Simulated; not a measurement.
**C3H3BF2O2: a spread of methods and bases**

How do the results and run time of C3H3BF2O2 respond when the settings are drawn wide?

Method: the settings change from run to run; program: unnamed code, Gaussian basis.

### 1 The geometry

An earlier PBE0-D4 in a triple-zeta def2 set relaxation fixed the geometry.

SMILES `F[B-]1(F)OC=CC=[O+]1`, 11 atoms, charge 0, spin multiplicity 1.

Atoms are counted from 1 here; the program's logs count them from 0.

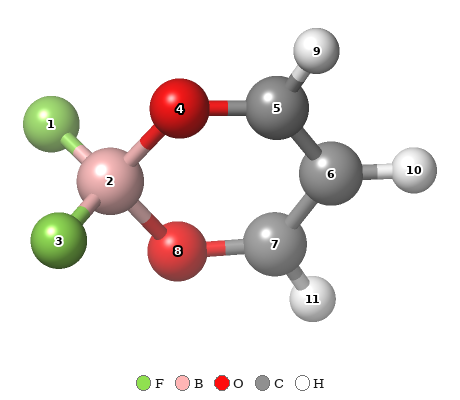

The structure; fluorine green, boron pink, oxygen red, carbon grey, hydrogen white; atoms are numbered from 1 in the order of the file.

### 2 PBE0/6-31G

This run has atoms shaken by 0.15 Å.

Input file in.yaml:

```yaml
crystal:
  periodic: [false, false, false]
  atoms:
    - {symbol: F, position_ang: [-0.768828, -2.266391, 0.642544]}
    - {symbol: B, position_ang: [0.384297, -1.165760, 0.767387]}
    - {symbol: F, position_ang: [1.397643, -1.362449, 1.628200]}
    - {symbol: O, position_ang: [-0.402128, 0.180268, 1.281556]}
    - {symbol: C, position_ang: [-0.747787, 1.185986, 0.482756]}
    - {symbol: C, position_ang: [0.062185, 0.836316, -0.732561]}
    - {symbol: C, position_ang: [0.507106, 0.174422, -1.124423]}
    - {symbol: O, position_ang: [0.784486, -1.123182, -0.361698]}
    - {symbol: H, position_ang: [-1.050875, 1.940989, 1.363922]}
    - {symbol: H, position_ang: [-0.256149, 2.023567, -1.613764]}
    - {symbol: H, position_ang: [0.560788, 0.119143, -2.505819]}
basis:
  gaussian: {orbitals: 6-31G}
hamiltonian: {xc: {name: PBE0}}
```

Run with:

```console
$ dft run in.yaml --threads 4 --pin off --events-out ev --progress --plain --max-ram 11315MiB
```

What it wrote:

```text
Functional definition: PBE0
  name "PBE0"
  cite "Adamo & Barone, J. Chem. Phys. 110, 6158 (1999) doi:10.1063/1.478522"
  cite "Perdew, Burke & Ernzerhof, Phys. Rev. Lett. 77, 3865 (1996) doi:10.1103/PhysRevLett.77.3865"
  parent pbe
  parameter a = 0.25
  parameter kappa = 0.804
  parameter beta = 0.06672455060314922
  exchange = (1 - a)*pbe_x(kappa = kappa, mu = beta*pi^2/3) + a*exact_x
  correlation = pbe_c(beta = beta)
902 factors; integrals over basis functions are off by at most 2.1e-4 eV
mean field evaluation 1: about -13311.0098 eV, gradient 7.9e1 eV
mean field evaluation 2: about -13200.3090 eV, gradient 2.1e2 eV
mean field evaluation 4: about -13325.3023 eV, gradient 1.6e1 eV
mean field evaluation 8: about -13325.8052 eV, gradient 1.0e0 eV
mean field evaluation 16: about -13326.1296 eV, gradient 2.8e-3 eV
mean field -13326.12960974 eV, -489.7262303830 hartree, gradient 5.3e-5 eV, S^2 0.000000; 0 other end points of the search recorded, 0 dependent functions left out
reference -13326.12962742 eV, -489.7262310328 hartree; 30, 30 occupied and 48, 48 virtual orbitals, 902 factors
Total energy: -13326.12962742 eV, -489.7262310328 hartree
```

Wall time 1.1 s (4 threads of Arm Neoverse V2, shared host).

### 3 B97/6-31++G**

Options: multiplicity 3, a point charge of 0.50 e beside it.

Input file in.yaml:

```yaml
crystal:
  periodic: [false, false, false]
  atoms:
    - {symbol: F, position_ang: [-0.664312, -2.268996, 0.849018]}
    - {symbol: B, position_ang: [0.242495, -1.263539, 0.834924]}
    - {symbol: F, position_ang: [1.345484, -1.453672, 1.595353]}
    - {symbol: O, position_ang: [-0.451318, 0.003292, 1.316889]}
    - {symbol: C, position_ang: [-0.633124, 1.018665, 0.577838]}
    - {symbol: C, position_ang: [-0.210922, 1.102930, -0.736791]}
    - {symbol: C, position_ang: [0.457784, 0.009258, -1.256702]}
    - {symbol: O, position_ang: [0.691390, -1.054163, -0.604927]}
    - {symbol: H, position_ang: [-1.154938, 1.848799, 1.055083]}
    - {symbol: H, position_ang: [-0.386555, 1.987734, -1.328078]}
    - {symbol: H, position_ang: [0.829416, 0.012692, -2.281906]}
basis:
  gaussian: {orbitals: "6-31++G**", point_charges: [{charge: 0.50, position_ang: [4.406, -0.970, -0.359]}]}
magnetization: {spin_polarized: true, initial_magnetization: 2}
hamiltonian: {xc: {name: B97}}
```

Same command.

What it wrote (excerpt; [...] marks lines left out):

```text
Functional definition: B97
  name "B97"
  cite "Becke, J. Chem. Phys. 107, 8554 (1997) doi:10.1063/1.475007"
[...]
      + integral(e_c_pw_opposite_spin*poly(b97_u_opposite, cos0, cos1, cos2))
1541 factors; their error is unknown
[...]
mean field -13361.40492531 eV, -491.0225743196 hartree, gradient 5.7e-5 eV, S^2 2.005437; 2 other end points of the search recorded, 0 dependent functions left out
reference -13361.40498993 eV, -491.0225766945 hartree; 31, 29 occupied and 139, 141 virtual orbitals, 1541 factors
Total energy: -13361.40498993 eV, -491.0225766945 hartree
```

Wall time 9.5 s (4 threads of Arm Neoverse V2, shared host); peak memory 0.77 GiB.

⟨S²⟩ 2.005.

### 4 wB97X/def2-mTZVP

Set apart from the defaults: the search for lower states set to off.

Changes to in.yaml since step 3:

```diff
@@ -15,4 +15,4 @@
 basis:
-  gaussian: {orbitals: "6-31++G**", point_charges: [{charge: 0.50, position_ang: [4.406, -0.970, -0.359]}]}
-magnetization: {spin_polarized: true, initial_magnetization: 2}
-hamiltonian: {xc: {name: B97}}
+  gaussian: {orbitals: def2-mTZVP}
+hamiltonian: {xc: {name: wB97X}}
+scf: {lower_state_search: off}
```

Same command.

What it wrote (excerpt; [...] marks lines left out):

```text
Functional definition: wB97X
  name "wB97X"
  cite "Chai & Head-Gordon, J. Chem. Phys. 128, 084106 (2008) doi:10.1063/1.2834918"
  cite "Becke, J. Chem. Phys. 107, 8554 (1997) doi:10.1063/1.475007"
[...]
  # The coefficients of nought are those of the uniform gas.
[...]
      + exact_x_lr(omega)
[...]
      + integral(e_c_pw_opposite_spin*poly(b97_u_opposite, 1, cos1, cos2, cos3, cos4))
[...]
1448 factors; their error is unknown
375 factors; integrals over basis functions are off by at most 6.9e-6 eV
[...]
mean field -13370.05898164 eV, -491.3406050239 hartree, gradient 7.7e-6 eV, S^2 0.000000; 0 other end points of the search recorded, 0 dependent functions left out
reference -13370.05894536 eV, -491.3406036904 hartree; 30, 30 occupied and 141, 141 virtual orbitals, 1448 factors
Total energy: -13370.05894536 eV, -491.3406036904 hartree
Checks for a lower state left out: stability, starts, cluster_reference, orbital_swaps, neighbouring_geometries, increment
```

Run time: 2.6 s. Hardware: 4 threads of Arm Neoverse V2, shared host; peak memory 0.43 GiB.

### 5 BHLYP/def2-TZVP

Set apart from the defaults: charge +1, multiplicity 2, D3(BJ) dispersion.

Changes to in.yaml since step 4:

```diff
@@ -15,4 +15,6 @@
 basis:
-  gaussian: {orbitals: def2-mTZVP}
-hamiltonian: {xc: {name: wB97X}}
-scf: {lower_state_search: off}
+  gaussian: {orbitals: def2-TZVP}
+total_charge: 1
+magnetization: {spin_polarized: true, initial_magnetization: 1}
+hamiltonian: {xc: {name: BHLYP}, dispersion: d3bj}
+output: {forces: true}
```

The command is unchanged.

What it wrote (excerpt; [...] marks lines left out):

```text
Functional definition: BHLYP
  name "BHLYP"
  cite "Becke, J. Chem. Phys. 98, 1372 (1993) doi:10.1063/1.464304"
  cite "Becke, Phys. Rev. A 38, 3098 (1988) doi:10.1103/PhysRevA.38.3098"
  cite "Lee, Yang & Parr, Phys. Rev. B 37, 785 (1988) doi:10.1103/PhysRevB.37.785"
[...]
1708 factors; their error is unknown
[...]
mean field -13357.53179678 eV, -490.8802394716 hartree, gradient 5.2e-5 eV, S^2 0.799945; 0 other end points of the search recorded, 0 dependent functions left out
[...]
reference -13357.53196907 eV, -490.8802458029 hartree; 30, 29 occupied and 236, 237 virtual orbitals, 1708 factors
Total energy: -13357.85450706 eV, -490.8920988556 hartree
Atom 0 at    -0.664312    -2.268996     0.849018 Å, force     0.669464     1.342357    -0.340713 eV/Å
Atom 1 at     0.242495    -1.263539     0.834924 Å, force     0.497853    -2.771924     1.821321 eV/Å
Atom 2 at     1.345484    -1.453672     1.595353 Å, force    -1.009174     0.659885    -0.963069 eV/Å
Atom 3 at    -0.451318     0.003292     1.316889 Å, force    -0.261467     2.034210    -1.821637 eV/Å
Atom 4 at    -0.633124     1.018665     0.577838 Å, force    -1.004261    -0.755059     3.841639 eV/Å
Atom 5 at    -0.210922     1.102930    -0.736791 Å, force    -0.179468     0.876131    -0.588761 eV/Å
Atom 6 at     0.457784     0.009258    -1.256702 Å, force     1.884178    -3.428665    -1.016435 eV/Å
Atom 7 at     0.691390    -1.054163    -0.604927 Å, force    -0.653903     2.397834    -1.161236 eV/Å
Atom 8 at    -1.154938     1.848799     1.055083 Å, force     0.162949    -0.248047    -0.162317 eV/Å
Atom 9 at    -0.386555     1.987734    -1.328078 Å, force     0.014921    -0.121672     0.075857 eV/Å
Atom 10 at     0.829416     0.012692    -2.281906 Å, force    -0.121093     0.014950     0.315353 eV/Å
Dipole moment:    -0.349612     1.883249    -1.244115 e Å
```

It took 10 s on 4 threads of Arm Neoverse V2, shared host; peak memory 1.1 GiB.

Largest force 4.042 eV/Å, ⟨S²⟩ 0.800.

### 6 B3LYP5/pcseg-2

This run has charge -1, multiplicity 2, restricted open-shell orbitals, atoms shaken by 0.08 Å, finite nuclei, high accuracy.

Input file in.yaml:

```yaml
crystal:
  periodic: [false, false, false]
  atoms:
    - {symbol: F, position_ang: [-0.589232, -2.162452, 0.852236]}
    - {symbol: B, position_ang: [0.287351, -1.317079, 0.885559]}
    - {symbol: F, position_ang: [1.363521, -1.482009, 1.613841]}
    - {symbol: O, position_ang: [-0.431270, 0.255315, 1.351186]}
    - {symbol: C, position_ang: [-0.640820, 0.930461, 0.534139]}
    - {symbol: C, position_ang: [-0.278913, 1.281584, -0.829351]}
    - {symbol: C, position_ang: [0.478872, -0.101965, -1.317741]}
    - {symbol: O, position_ang: [0.695380, -1.014281, -0.640305]}
    - {symbol: H, position_ang: [-1.151356, 1.860669, 1.074275]}
    - {symbol: H, position_ang: [-0.309530, 2.049212, -1.267937]}
    - {symbol: H, position_ang: [0.761355, 0.045987, -2.404878]}
basis:
  gaussian: {orbitals: pcseg-2, nuclear_model: gaussian}
total_charge: -1
magnetization: {spin_polarized: false, initial_magnetization: 1}
hamiltonian: {xc: {name: B3LYP5}}
accuracy: high
```

Same command.

What it wrote (excerpt; [...] marks lines left out):

```text
Functional definition: B3LYP5
  name "B3LYP5"
  cite "Stephens, Devlin, Chabalowski & Frisch, J. Phys. Chem. 98, 11623 (1994) doi:10.1021/j100096a001"
  cite "Becke, Phys. Rev. A 38, 3098 (1988) doi:10.1103/PhysRevA.38.3098"
  cite "Lee, Yang & Parr, Phys. Rev. B 37, 785 (1988) doi:10.1103/PhysRevB.37.785"
  cite "Vosko, Wilk & Nusair, Can. J. Phys. 58, 1200 (1980) doi:10.1139/p80-159"
[...]
5159 factors; integrals over basis functions are off by at most 1.5e-8 eV
[...]
mean field -13361.48543653 eV, -491.0255330524 hartree, gradient 7.3e-8 eV, S^2 0.750000; 4 other end points of the search recorded, 0 dependent functions left out
reference -13361.48548111 eV, -491.0255346908 hartree; 31, 30 occupied and 251, 252 virtual orbitals, 5159 factors
Total energy: -13361.48548111 eV, -491.0255346908 hartree
```

It took 43 s on 4 threads of Arm Neoverse V2, shared host; peak memory 2.9 GiB.

### 7 revPBE/6-31G

This run has multiplicity 3.

Input file in.yaml:

```yaml
crystal:
  periodic: [false, false, false]
  atoms:
    - {symbol: F, position_ang: [-0.664312, -2.268996, 0.849018]}
    - {symbol: B, position_ang: [0.242495, -1.263539, 0.834924]}
    - {symbol: F, position_ang: [1.345484, -1.453672, 1.595353]}
    - {symbol: O, position_ang: [-0.451318, 0.003292, 1.316889]}
    - {symbol: C, position_ang: [-0.633124, 1.018665, 0.577838]}
    - {symbol: C, position_ang: [-0.210922, 1.102930, -0.736791]}
    - {symbol: C, position_ang: [0.457784, 0.009258, -1.256702]}
    - {symbol: O, position_ang: [0.691390, -1.054163, -0.604927]}
    - {symbol: H, position_ang: [-1.154938, 1.848799, 1.055083]}
    - {symbol: H, position_ang: [-0.386555, 1.987734, -1.328078]}
    - {symbol: H, position_ang: [0.829416, 0.012692, -2.281906]}
basis:
  gaussian: {orbitals: 6-31G}
magnetization: {spin_polarized: true, initial_magnetization: 2}
hamiltonian: {xc: {name: revPBE}}
```

Launched as before.

What it wrote:

```text
Functional definition: revPBE
  name "revPBE"
  cite "Zhang & Yang, Phys. Rev. Lett. 80, 890 (1998) doi:10.1103/PhysRevLett.80.890"
  cite "Perdew, Burke & Ernzerhof, Phys. Rev. Lett. 77, 3865 (1996) doi:10.1103/PhysRevLett.77.3865"
  parameter kappa = 1.245
  parameter beta = 0.06672455060314922
  exchange = pbe_x(kappa = kappa, mu = beta*pi^2/3)
  correlation = pbe_c(beta = beta)
1153 factors; their error is unknown
mean field evaluation 1: about -13351.1911 eV, gradient 4.0e1 eV
mean field evaluation 2: about -13343.5416 eV, gradient 6.3e1 eV
mean field evaluation 4: about -13357.0309 eV, gradient 3.9e0 eV
mean field evaluation 8: about -13357.0894 eV, gradient 3.1e-1 eV
mean field evaluation 16: about -13356.9900 eV, gradient 5.4e-4 eV
mean field evaluation 32: about -13356.4339 eV, gradient 7.7e0 eV
mean field -13356.99004546 eV, -490.8603304776 hartree, gradient 1.1e-5 eV, S^2 2.002417; 3 other end points of the search recorded, 0 dependent functions left out
reference -13356.99007374 eV, -490.8603315170 hartree; 31, 29 occupied and 47, 49 virtual orbitals, 1153 factors
Total energy: -13356.99007374 eV, -490.8603315170 hartree
```

Run time: 2.3 s. Hardware: 4 threads of Arm Neoverse V2, shared host.

⟨S²⟩ 2.002.

(Part 1 of 2 ends here.)
